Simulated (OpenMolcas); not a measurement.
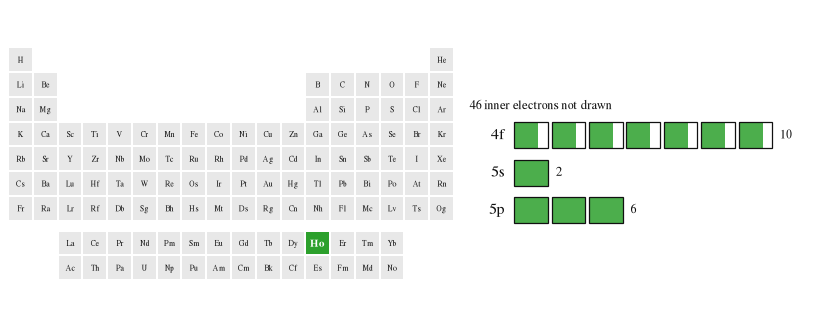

**Figure 1.** Left, the place of holmium in the periodic table; right, the outer shells of the leading configuration of the lowest level: a box for each of the 2l + 1 orbitals, shaded by the share of the shell that is filled, with the electron count at the right.

Run report: Ho³⁺, multiconfigurational calculation (part 1 of 2)

System: Ho³⁺, among 3 point charges of −0.5 e at 2.84 Å, trigonal planar (D3h), whose field is part of the energies.
Method: state-averaged CASSCF, active space 10 electrons in the shell 4f, basis ANO-RCC-VDZP, DKH2 scalar Hamiltonian, spin-orbit coupling by RASSI with atomic mean-field integrals (OpenMolcas).

**The input**
```
&GATEWAY
Coord
1

Ho 0.0 0.0 0.0
Basis=ANO-RCC-VDZP
Group=NoSym
NoMove
AngMom=0.0 0.0 0.0
AMFI
XField
3 Angstrom 0
2.840000 0.000000 0.000000 -0.500000
-1.420000 2.459512 0.000000 -0.500000
-1.420000 -2.459512 0.000000 -0.500000
&SEWARD
&RASSCF
FileOrb=start.orb
Symmetry=1
Spin=5
nActEl=10 0 0
Inactive=27
Ras2=7
CIRoot=35 35 1
SDav=35
CIMx=300
Iter=120 100
PrWF=0.3
OrbListing=Nothing
MaxOrb=0
>>> COPY $Project.JobIph JOB001
&RASSCF
FileOrb=start.orb
Symmetry=1
Spin=3
nActEl=10 0 0
Inactive=27
Ras2=7
CIRoot=162 162 1
SDav=210
CIMx=300
Iter=120 100
PrWF=0.3
OrbListing=Nothing
MaxOrb=0
CIOnly
>>> COPY $Project.JobIph JOB002
&RASSCF
FileOrb=start.orb
Symmetry=1
Spin=1
nActEl=10 0 0
Inactive=27
Ras2=7
CIRoot=162 162 1
SDav=196
CIMx=300
Iter=120 100
PrWF=0.3
OrbListing=Nothing
MaxOrb=0
CIOnly
>>> COPY $Project.JobIph JOB003
&RASSI
NrOfJobIphs=3 30 106 31
1 2 3 4 5 6 7 8 9 10 11 12 13 14 15 16 17 18 19 20 21 22 23 24 25 26 27
28 29 30
1 2 3 4 5 6 7 8 9 10 11 12 13 14 15 16 17 18 19 20 21 22 23 24 25 26 27
28 29 30 31 32 33 34 35 36 37 38 39 40 41 42 43 44 45 46 47 48 49 50 51
52 53 54 55 56 57 58 59 60 61 62 63 64 65 66 67 68 69 70 71 72 73 74 75
76 77 78 79 80 81 82 83 84 85 86 87 88 89 90 91 92 93 94 95 96 97 98 99
100 101 102 103 104 105 106
1 2 3 4 5 6 7 8 9 10 11 12 13 14 15 16 17 18 19 20 21 22 23 24 25 26 27
28 29 30 31
IphNames
JOB001
JOB002
JOB003
EJob
SpinOrbit
DIPRint=1.0
SOCoupling=1000.0
Subsets=2
Property=9
'ANGMOM' 1 'ANGMOM' 2 'ANGMOM' 3 'MLTPL  1' 1 'MLTPL  1' 2 'MLTPL  1' 3
'AMFI' 1 'AMFI' 2 'AMFI' 3
SOProperty=3
'ANGMOM' 1 'ANGMOM' 2 'ANGMOM' 3
```

The file start.orb holds starting orbitals from an earlier step. A driver script formed the levels outside the program, from RASSI's spin-orbit matrix and the active-space energies, averaged over the components of each term or state.

Hardware: 1 thread of Intel Xeon (Granite Rapids), 64 GiB of memory available, shared host.

Command:
```bash
OMP_NUM_THREADS=1 MOLCAS_MEM=2252 MOLCAS_PROJECT=a pymolcas a.inp > a.log  # once for each step of the input, in one work folder
```

**Output (extracts)**
```
--- SEWARD ---
Basis set label: HO.ANO-RCC...7S6P4D2F1G.

      Electronic valence basis set:
      ------------------
      Associated Effective Charge  67.000000 au
      Associated Actual Charge     67.000000 au
      Nuclear Model: Point charge

      Shell  nPrim  nBasis  Cartesian Spherical Contaminant
         s      25       7        X
         p      22       6        X
         d      15       4                 X
         f      11       2                 X
         g       4       1                 X
                  Relativistic Douglas-Kroll-Hess integrals:
                    - DKH order of Hamiltonian: 2
                    - DKH order of Properties : 0
                  Atomic mean-field integrals
--- RASSCF ---
Wave function specifications:
      -----------------------------

      Number of closed shell electrons          54
      Number of electrons in active shells      10
      Max number of holes in RAS1 space          0
      Max nr of electrons in RAS3 space          0
      Number of inactive orbitals               27
      Number of active orbitals                  7
      Number of secondary orbitals              34
      Spin quantum number                      2.0
      State symmetry                             1
Orbital specifications:
      -----------------------

      Symmetry species                           1
                                                 a
      Frozen orbitals                            0
      Inactive orbitals                         27
      Active orbitals                            7
      RAS1 orbitals                              0
      RAS2 orbitals                              7
      RAS3 orbitals                              0
      Secondary orbitals                        34
      Deleted orbitals                           0
      Number of basis functions                 68
      Number of CSFs                            35
      Number of root(s) required                35
      Iter CI   SX   CI       RASSCF       Energy    max ROT     max BLB   max BLB  Level Ln srch  Step   QN
          iter iter root      energy       change     param      element    value   shift minimum  type update
 Nr of preliminary CI iterations:   1
      Total energies have been shifted. Add               -12000.00 au
        1   1    7    0  -604.17743125    0.00E+00  -6.73E-02   34  59 1  3.17E-01*  0.00   0.00    SX    NO
        2   1    8    0  -604.21994129   -4.25E-02*  7.09E-02   31  56 1 -3.02E-01*  0.05   0.00    SX    NO
        3   1    7    0  -604.21691901    3.02E-03*  6.87E-02   31  56 1  3.16E-01*  0.00   0.00    SX    NO
        4   1    8    0  -604.22488421   -7.97E-03*  6.85E-02   31  56 1 -2.91E-01*  0.06   0.00    SX    NO
        5   1    7    0  -604.22027794    4.61E-03*  2.11E-02   31  56 1  3.12E-01*  0.00   0.50    LS   YES
        6   1    7    0  -604.30614043   -8.59E-02*  2.42E-02   31  56 1  1.19E-01*  0.00   1.62    SX   YES
        7   1    7    0  -604.31141483   -5.27E-03*  2.01E-02   31  56 1 -9.30E-02*  0.00   0.55    SX   YES
        8   1    7    0  -604.31350251   -2.09E-03*  1.79E-02   31  56 1  8.37E-02*  0.00   0.53    SX   YES
        9   1    7    0  -604.31506453   -1.56E-03*  1.62E-02   31  56 1 -7.32E-02*  0.00   0.53    SX   YES
       10   1    7    0  -604.31582317   -7.59E-04*  1.51E-02   31  56 1  6.92E-02*  0.00   0.52    SX   YES
        ...
       26   1    7    0  -604.31855546    6.47E-06*  7.55E-03   31  56 1  4.69E-02*  0.00   0.50    SX   YES
       27   1    6    0  -604.32048695   -1.93E-03*  2.22E-03   31  56 1 -1.95E-02*  0.00   0.70    QN   YES
       28   1    4    0  -604.32089576   -4.09E-04*  1.08E-05   27  42 1  7.23E-05   0.00   1.00    QN   YES
       29   1    3    0  -604.32089577   -4.52E-09   1.34E-06   27  42 1  6.88E-06   0.00   1.12    QN   YES
      Convergence after 29 iterations
       30   1    3    0  -604.32089577    3.64E-12   1.34E-06   34  45 1  1.77E-07   0.00   1.12    QN   YES
      Natural orbitals and occupation numbers for root  1
      sym 1:   1.273568   1.666145   1.162677   1.785749   1.162677   1.666145   1.283041
      Natural orbitals and occupation numbers for root  2
      sym 1:   1.035340   1.772112   1.386920   1.413820   1.586121   1.577951   1.227736
      Natural orbitals and occupation numbers for root  3
      sym 1:   1.228066   1.413430   1.771781   1.586512   1.035413   1.578672   1.386127
::    RASSCF root number  1 Total energy: -12604.40214898
::    RASSCF root number  2 Total energy: -12604.40212382
::    RASSCF root number  3 Total energy: -12604.40212382
::    RASSCF root number  4 Total energy: -12604.40205291
::    RASSCF root number  5 Total energy: -12604.40205291
::    RASSCF root number  6 Total energy: -12604.40195937
::    RASSCF root number  7 Total energy: -12604.40193337
::    RASSCF root number  8 Total energy: -12604.40181819
::    RASSCF root number  9 Total energy: -12604.40181819
::    RASSCF root number 10 Total energy: -12604.40167489
::    RASSCF root number 11 Total energy: -12604.40167489
::    RASSCF root number 12 Total energy: -12604.40150066
::    RASSCF root number 13 Total energy: -12604.40150060
::    RASSCF root number 14 Total energy: -12604.32147363
::    RASSCF root number 15 Total energy: -12604.32145975
::    RASSCF root number 16 Total energy: -12604.32090478
::    RASSCF root number 17 Total energy: -12604.32089303
::    RASSCF root number 18 Total energy: -12604.32089303
::    RASSCF root number 19 Total energy: -12604.32058256
::    RASSCF root number 20 Total energy: -12604.32058256
::    RASSCF root number 21 Total energy: -12604.32047527
::    RASSCF root number 22 Total energy: -12604.27467282
::    RASSCF root number 23 Total energy: -12604.27465435
::    RASSCF root number 24 Total energy: -12604.27465306
::    RASSCF root number 25 Total energy: -12604.27465306
::    RASSCF root number 26 Total energy: -12604.27460771
::    RASSCF root number 27 Total energy: -12604.27460771
::    RASSCF root number 28 Total energy: -12604.27456750
::    RASSCF root number 29 Total energy: -12604.27456750
::    RASSCF root number 30 Total energy: -12604.27455395
--- RASSCF ---
Wave function specifications:
      -----------------------------

      Number of closed shell electrons          54
      Number of electrons in active shells      10
      Max number of holes in RAS1 space          0
      Max nr of electrons in RAS3 space          0
      Number of inactive orbitals               27
      Number of active orbitals                  7
      Number of secondary orbitals              34
      Spin quantum number                      1.0
      State symmetry                             1
Orbital specifications:
      -----------------------

      Symmetry species                           1
                                                 a
      Frozen orbitals                            0
      Inactive orbitals                         27
      Active orbitals                            7
      RAS1 orbitals                              0
      RAS2 orbitals                              7
      RAS3 orbitals                              0
      Secondary orbitals                        34
      Deleted orbitals                           0
      Number of basis functions                 68
      Number of CSFs                           210
      Number of root(s) required               162
      Iter CI   SX   CI       RASSCF       Energy    max ROT     max BLB   max BLB  Level Ln srch  Step   QN
          iter iter root      energy       change     param      element    value   shift minimum  type update
 Nr of preliminary CI iterations:   1
        1   1    0    0-12604.21087485    0.00E+00   0.00E+00   32  57 1 -1.05E-02*  0.00   0.00    SX    NO
      Natural orbitals and occupation numbers for root  1
      sym 1:   1.397624   1.419345   1.466973   1.431399   1.466968   1.419345   1.398344
      Natural orbitals and occupation numbers for root  2
      sym 1:   1.397624   1.419345   1.466968   1.431399   1.466973   1.419345   1.398344
      Natural orbitals and occupation numbers for root  3
      sym 1:   1.406232   1.444415   1.405423   1.489956   1.405423   1.444415   1.404138
::    RASSCF root number  1 Total energy: -12604.30550369
::    RASSCF root number  2 Total energy: -12604.30550369
::    RASSCF root number  3 Total energy: -12604.30546958
::    RASSCF root number  4 Total energy: -12604.30546956
::    RASSCF root number  5 Total energy: -12604.30543974
::    RASSCF root number  6 Total energy: -12604.30543974
::    RASSCF root number  7 Total energy: -12604.30541637
::    RASSCF root number  8 Total energy: -12604.30541637
::    RASSCF root number  9 Total energy: -12604.30540109
::    RASSCF root number 10 Total energy: -12604.30539808
::    RASSCF root number 11 Total energy: -12604.30538875
::    RASSCF root number 12 Total energy: -12604.30538875
::    RASSCF root number 13 Total energy: -12604.30538293
::    RASSCF root number 14 Total energy: -12604.30538293
::    RASSCF root number 15 Total energy: -12604.30538109
::    RASSCF root number 16 Total energy: -12604.27883261
::    RASSCF root number 17 Total energy: -12604.27879981
::    RASSCF root number 18 Total energy: -12604.27879981
::    RASSCF root number 19 Total energy: -12604.27870405
::    RASSCF root number 20 Total energy: -12604.27870405
::    RASSCF root number 21 Total energy: -12604.27855613
::    RASSCF root number 22 Total energy: -12604.27854843
::    RASSCF root number 23 Total energy: -12604.27835358
::    RASSCF root number 24 Total energy: -12604.27835358
::    RASSCF root number 25 Total energy: -12604.27811675
::    RASSCF root number 26 Total energy: -12604.27811675
::    RASSCF root number 27 Total energy: -12604.26849800
::    RASSCF root number 28 Total energy: -12604.26846785
::    RASSCF root number 29 Total energy: -12604.26846785
::    RASSCF root number 30 Total energy: -12604.26838561
--- RASSCF ---
Wave function specifications:
      -----------------------------

      Number of closed shell electrons          54
      Number of electrons in active shells      10
      Max number of holes in RAS1 space          0
      Max nr of electrons in RAS3 space          0
      Number of inactive orbitals               27
      Number of active orbitals                  7
      Number of secondary orbitals              34
      Spin quantum number                      0.0
      State symmetry                             1
Orbital specifications:
      -----------------------

      Symmetry species                           1
                                                 a
      Frozen orbitals                            0
      Inactive orbitals                         27
      Active orbitals                            7
      RAS1 orbitals                              0
      RAS2 orbitals                              7
      RAS3 orbitals                              0
      Secondary orbitals                        34
      Deleted orbitals                           0
      Number of basis functions                 68
      Number of CSFs                           196
      Number of root(s) required               162
      Iter CI   SX   CI       RASSCF       Energy    max ROT     max BLB   max BLB  Level Ln srch  Step   QN
          iter iter root      energy       change     param      element    value   shift minimum  type update
 Nr of preliminary CI iterations:   1
        1   1    0    0-12604.12928783    0.00E+00   0.00E+00   32  57 1 -1.80E-02*  0.00   0.00    SX    NO
      Natural orbitals and occupation numbers for root  1
      sym 1:   1.220887   1.491411   1.356798   1.863320   1.356798   1.491431   1.219355
      Natural orbitals and occupation numbers for root  2
      sym 1:   1.220887   1.491431   1.356798   1.863320   1.356798   1.491411   1.219355
      Natural orbitals and occupation numbers for root  3
      sym 1:   1.321653   1.308961   1.818561   1.105422   1.818500   1.308961   1.317942
::    RASSCF root number  1 Total energy: -12604.24704516
::    RASSCF root number  2 Total energy: -12604.24704516
::    RASSCF root number  3 Total energy: -12604.24681859
::    RASSCF root number  4 Total energy: -12604.24681859
::    RASSCF root number  5 Total energy: -12604.24663048
::    RASSCF root number  6 Total energy: -12604.24663035
::    RASSCF root number  7 Total energy: -12604.24647105
::    RASSCF root number  8 Total energy: -12604.24647105
::    RASSCF root number  9 Total energy: -12604.24633715
::    RASSCF root number 10 Total energy: -12604.24633715
::    RASSCF root number 11 Total energy: -12604.24623754
::    RASSCF root number 12 Total energy: -12604.24621906
::    RASSCF root number 13 Total energy: -12604.24614749
::    RASSCF root number 14 Total energy: -12604.24614749
::    RASSCF root number 15 Total energy: -12604.24609810
::    RASSCF root number 16 Total energy: -12604.24609810
::    RASSCF root number 17 Total energy: -12604.24608135
::    RASSCF root number 18 Total energy: -12604.22890807
::    RASSCF root number 19 Total energy: -12604.22890807
::    RASSCF root number 20 Total energy: -12604.22890563
::    RASSCF root number 21 Total energy: -12604.22877897
::    RASSCF root number 22 Total energy: -12604.22877897
::    RASSCF root number 23 Total energy: -12604.21576839
::    RASSCF root number 24 Total energy: -12604.21569057
::    RASSCF root number 25 Total energy: -12604.21569057
::    RASSCF root number 26 Total energy: -12604.21546618
::    RASSCF root number 27 Total energy: -12604.21546618
::    RASSCF root number 28 Total energy: -12604.21513445
::    RASSCF root number 29 Total energy: -12604.21512661
::    RASSCF root number 30 Total energy: -12604.21476089
```

(Continued in part 2.) Outcome of the run: converged.

Run time: the OpenMolcas run behind this took 79 s of wall time on one thread of Intel Xeon 6975P-C (Granite Rapids). The machine was shared with other jobs, which can slow a run.
